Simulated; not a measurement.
# Phonons of ThTi₂O₆

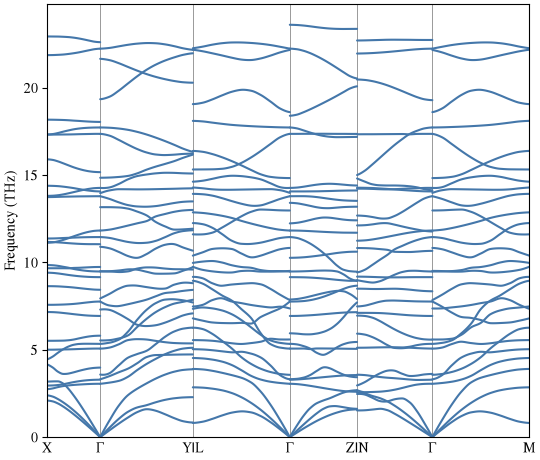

ThTi₂O₆ (space group C2/m, No. 12), with a = 9.894 Å, b = 3.823 Å, c = 7.045 Å and β = 119.7°. Frequencies computed with PBEsol by linear response on a 4 × 4 × 2 mesh of wavevectors (a plane-wave cutoff of 420 eV and 8 × 8 × 4 k-points), at the measured volume, which is larger than the one that the functional itself prefers (pressure −2.0 GPa).

With nine atoms in the primitive cell there are 27 branches, three of them acoustic. On the lines shown the spectrum ends at 23.60 THz, at Γ. Close to Γ the long-range electric field of the longitudinal optical vibrations matters: towards Z the highest mode starts at 23.60 THz, while without that field no zone-centre mode would lie above 22.23 THz. The splitting depends on the direction from which Γ is reached, so some branches jump there.

The run (DFPT phonons, PBEsol, ThTi2O6, 9 atoms, k-mesh 8×8×4, cutoff 420 eV, q-mesh 4×4×2) took 23 s on 1 × NVIDIA GB200 with 16 threads of Arm Neoverse V2, shared host.
